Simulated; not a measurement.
**Run report: Pt, single-point calculation**

Pt (P6₃/mmc, 4 atoms in the cell), computed with DFT r2SCAN, scalar-relativistic, plane waves, PAW, no spin polarisation.

The structure derives from a Materials Project entry. It belongs to a series of runs on one base structure; here: the relaxed cell repeated 2 times. Figures and captions count atoms from 1; the log counts them from 0 in places.

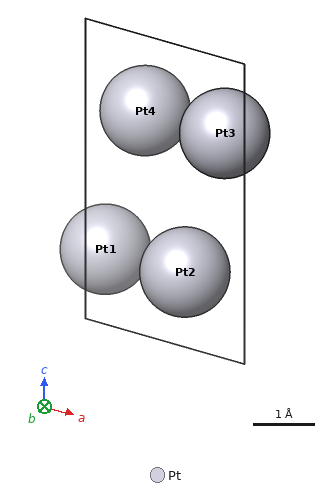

Fig. 1: The structure as given in the input (spheres-only view of the cell of the calculation, along the b axis; atoms are numbered from 1 in the order of the input). An atom can appear more than once, as a periodic image.

The input
```yaml
crystal:
  lattice:
    - [-2.7329693159, 0.0, 0.0]
    - [0.0, 4.7336417107, 0.0]
    - [1.366484658, -2.3668208553, -4.7653532592]
  atoms:
    - { symbol: Pt, position: [0.125, 0.7916666667, 0.25] }
    - { symbol: Pt, position: [0.625, 0.2916666667, 0.25] }
    - { symbol: Pt, position: [0.875, 0.2083333333, 0.75] }
    - { symbol: Pt, position: [0.375, 0.7083333333, 0.75] }
basis:
  ecutwfc: 500
kpoints:
  mp_grid: { grid: [12, 12, 12] }
hamiltonian:
  xc: r2scan
scf:
  occupations: { method: gaussian, width: 0.15 }
output:
  forces: true
  stress: true
  eigenvalues: true
```

Run as:
```bash
dft run input.yaml --threads 2 --pin off --max-ram 5120MiB --backend cpu --events-out ev --progress --plain --runs-dir out
```

Log
```
Engine: dft, x86_64-unknown-linux-gnu
Pseudopotentials: kind: paw
Pseudopotential: Pt, paw, valence charge 18, recommended cutoff 500 eV (meta_gga), Pt.paw
Functional definition: r2SCAN
  parameter k0 = 0.174
  parameter k1 = 0.065
  parameter a1 = 4.9479
  exchange = r2scan_x(k0 = k0, k1 = k1, a1 = a1)
  correlation = r2scan_c
Crystal: 4 atoms, lattice volume = 61.649 Å³
Basis set: ecut = 500 eV, 1529 PW (Γ), exchange–correlation on 80×144×180 points (64 copies of the dense FFT grid, shifted against one another)
Bands: 44, of which v1, the nominal top of the filled ones, is band 36 counted from 1 (35 counted from 0)
Symmetry: 16 space group operations
Space group: P63/mmc (ITA 194), of the structure as read, at distance tolerance 4.0e-5 Å
k-points: 280 of 1728
Non-local potential: Pt, projectors of the file, l = 0: 3, l = 1: 2, l = 2: 2, l = 3: 1
PAW form: soft (Blöchl's): semilocal exchange-correlation on the pseudo side does not see the compensation charge
PAW frozen core: Pt, regenerated for the run's functional (the file was generated under x = pbe(κ = 0.804, μ = 0.2195149727645171), c = pbe(β = 0.06672455060314922))
PAW one-centre angular grid: Pt, 590 points (default); XC on 160 Gauss nodes
Initial density: superposition of atomic densities (neutral atoms: chi_scale 0, normalization atom), corrected by the library's trained network
Initial wavefunctions: pseudopotential atomic-orbital guess
Functional: x = r2scan, c = r2scan; τ floored in thin density (d = 2e-4 eV/Å³)
SCF iter   1: F=—  HF=-50146.927655 eV  |F-HF|=—  |Δ(HF+E_count)|=         —  Δρ=1.54e-2  dr2=9.76e-2  dr2_τ=4.41e-2  ethr=1.77e-3  ⟨swp⟩=5.8  Hψ=43728  notcnv=0  defer=51
preconditioner: auto → Kerker (q_TF=auto, 2.800 Å⁻¹)  [metal: Δε(μ)=0.004 eV  Ē_g=9.521 eV  σ=0.150 eV  W_gap=0.01  n_scr=22 (ndim 8)  ℏωp=29.9 eV  f_vac=0.000  D(μ)=6.31/eV (n_scr^D=80)]
SCF iter   2: F=—  HF=-50146.940349 eV  |F-HF|=—  |Δ(HF+E_count)|=   1.27e-2  Δρ=7.49e-3  dr2=1.84e-2  dr2_τ=2.75e-3  ethr=1.36e-4  ⟨swp⟩=2.1  Hψ=18490  notcnv=0  defer=76
SCF iter   3: F=—  HF=-50146.941551 eV  |F-HF|=—  |Δ(HF+E_count)|=   1.20e-3  Δρ=1.78e-3  dr2=9.51e-4  dr2_τ=4.92e-5  ethr=2.55e-5  ⟨swp⟩=2.0  Hψ=17219  notcnv=0  defer=76
SCF iter   4: F=—  HF=-50146.942013 eV  |F-HF|=—  |Δ(HF+E_count)|=   4.62e-4  Δρ=3.41e-4  dr2=4.06e-5  dr2_τ=5.71e-6  ethr=1.32e-6  ⟨swp⟩=2.0  Hψ=17441  notcnv=0  defer=76
SCF iter   5: F=—  HF=-50146.942052 eV  |F-HF|=—  |Δ(HF+E_count)|=   3.88e-5  Δρ=1.06e-4  dr2=5.73e-6  dr2_τ=3.42e-7  ethr=5.64e-8  ⟨swp⟩=2.4  Hψ=20989  notcnv=0  defer=76
SCF iter   6: F=—  HF=-50146.942061 eV  |F-HF|=—  |Δ(HF+E_count)|=   9.09e-6  Δρ=2.22e-5  dr2=1.44e-7  dr2_τ=6.78e-8  ethr=7.96e-9  ⟨swp⟩=2.0  Hψ=17523  notcnv=0  defer=76
SCF iter   7: F=-50146.942061 eV  HF=-50146.942061 eV  |F-HF|=2.56e-8  |Δ(HF+E_count)|=   3.34e-7  Δρ=7.34e-6  dr2=2.70e-8  dr2_τ=1.10e-9  ethr=1.39e-10  ⟨swp⟩=8.5  Hψ=48012  notcnv=0
SCF 1 converged in 7 iterations: F = -50146.942061 eV  dr2 = 2.70e-8
  greatest PAW one-centre occupation: 1.000 electrons in one spin orbital (limit 2), on the Pt atom at site 3 (counted from 0), in its partial waves of l = 0
SCF converged after 7 iterations
Free energy (F): -50146.942061 eV
Harris-Foulkes:  -50146.942061 eV  (|F-HF|=2.56e-8)
Internal energy: -50146.871262 eV  (E = F + TS)
E sigma→0 (E₀):  -50146.906661 eV
Entropy (-TS):   -0.070800 eV (-17.700 meV/atom)
Fermi energy:    22.433425 eV
--- Per-component energies (eV) ---
  E_band       = -628.203606
  E_kinetic    = 2551.659651
  E_local      = -5993.402612  (includes V_loc(G=0)·N_el)
  E_nonlocal   = 808.516157
  E_hartree    = 2229.900061
  E_xc         = -1000.523502
  E_vxc        = -1350.167635  (∫ρ·V_xc dr)
  E_paw        = -37919.677281  (= ΣΔE_a)
  E_vpaw       = -1190.865517  (= ΣTr[D̂ρ^β])
  E_aug_tail   = 0.000613  (compensation charges beyond the density's cutoff)
  E_vtau       = 86.247066  (kinetic-family band-sum trace: ∫τ·v_τ [+ j·A + Jᵃ·Aᵃ] dr)
  E_ewald      = -10822.418371
  E_core_change = -0.925978  (= ΣΔE_core)
  E_smearing   = -0.070800  (= −TS)
  E_closure    = -0.000000  (closes the sum)
  Σ components = -50146.942061   (vs F -50146.942061, Δ=0.00e0)
--- Forces (eV/Å), atoms counted from 1 ---
  atom   1  Pt     0.00000000     0.00174841     0.00000000
  atom   2  Pt     0.00000000     0.00174841     0.00000000
  atom   3  Pt    -0.00000000    -0.00174841    -0.00000000
  atom   4  Pt    -0.00000000    -0.00174841    -0.00000000
  max |Σ_I F_I| component: 1.30e-18 eV/Å
--- Stress (GPa, compression-positive) ---
        0.259416       0.000000       0.000000
        0.000000       0.354037       0.000000
        0.000000       0.000000      -0.336769
  P = ⅓ Tr σ = 0.0922 GPa (0.922 kbar)
--- Band table (eV; the first three rows and the last of 280) ---
  k-point 0: bands = ["-77.9970", "-77.9728", "-77.9536", "-77.9536", "-31.9073", "-31.9073", "-31.7107", "-31.5463", "-31.5463", "-31.4569", "-31.4562", "-31.4401", "-31.4401", "-31.4111", "-31.4105", "-31.3267", "12.2402", "14.8956", "15.4570", "15.4570", "16.8355", "16.8355", "18.1803", "18.7538", "18.7544", "19.1352", "19.1358", "20.4607", "20.4607", "20.4737", "20.4740", "21.5645", "21.5645", "21.7819", "22.1491", "22.1495", "22.9117", "22.9117", "24.3082", "24.3083", "27.4928", "29.5017", "29.5017", "37.3877"]
  k-point 1: bands = ["-77.9966", "-77.9732", "-77.9546", "-77.9525", "-31.9128", "-31.8992", "-31.7043", "-31.5560", "-31.5365", "-31.4572", "-31.4561", "-31.4555", "-31.4256", "-31.4119", "-31.4112", "-31.3334", "12.3031", "14.8894", "15.3457", "15.5824", "16.8413", "16.8899", "18.1652", "18.7440", "18.7446", "19.1169", "19.1175", "20.0672", "20.5206", "20.5209", "20.8436", "20.8849", "21.4619", "22.1363", "22.1366", "22.2882", "22.8872", "22.9354", "23.6021", "24.9831", "27.9252", "29.5368", "29.5662", "37.0330"]
  k-point 2: bands = ["-77.9954", "-77.9744", "-77.9556", "-77.9516", "-31.9156", "-31.8894", "-31.6855", "-31.5650", "-31.5274", "-31.4757", "-31.4538", "-31.4532", "-31.4144", "-31.4142", "-31.4135", "-31.3530", "12.4880", "14.8639", "15.2953", "15.6535", "16.9186", "17.0006", "18.1254", "18.7214", "18.7220", "19.0658", "19.0664", "19.7235", "20.2228", "20.6515", "20.6518", "20.7223", "21.3145", "22.0948", "22.0952", "22.4595", "22.8633", "22.9572", "23.3903", "25.5565", "29.0048", "29.6570", "29.7506", "36.3612"]
  k-point 279: bands = ["-77.9564", "-77.9564", "-77.9508", "-77.9508", "-31.9163", "-31.9163", "-31.8798", "-31.8798", "-31.5723", "-31.5723", "-31.5191", "-31.5191", "-31.4937", "-31.4937", "-31.4065", "-31.4065", "15.3236", "15.3236", "15.6483", "15.6483", "16.8589", "16.8589", "17.3471", "17.3471", "19.4437", "19.4437", "19.7599", "19.7599", "21.7172", "21.7172", "21.7503", "21.7503", "22.8404", "22.8404", "22.9754", "22.9754", "23.9621", "23.9621", "25.9987", "25.9987", "29.8400", "29.8400", "30.0844", "30.0844"]
```

Summary

```tsv
quantity	value
outcome	converged
space group (tolerance 0.01 Å)	P6₃/mmc (194)
electrons treated	72
free energy	−50146.9421 eV
Fermi energy	22.433 eV
gap on the k-point mesh	none (metallic)
pressure	0.09 GPa
largest force (length of the vector)	0.002 eV/Å
hardware	2 threads of Intel Xeon @ 2.50GHz (Skylake/Cascade Lake), 189 GiB of memory available, shared host
wall time	64 s (CPU time 2.1 min)
peak memory	0.97 GiB
```

Spin–orbit coupling is left out, which matters for Pt.
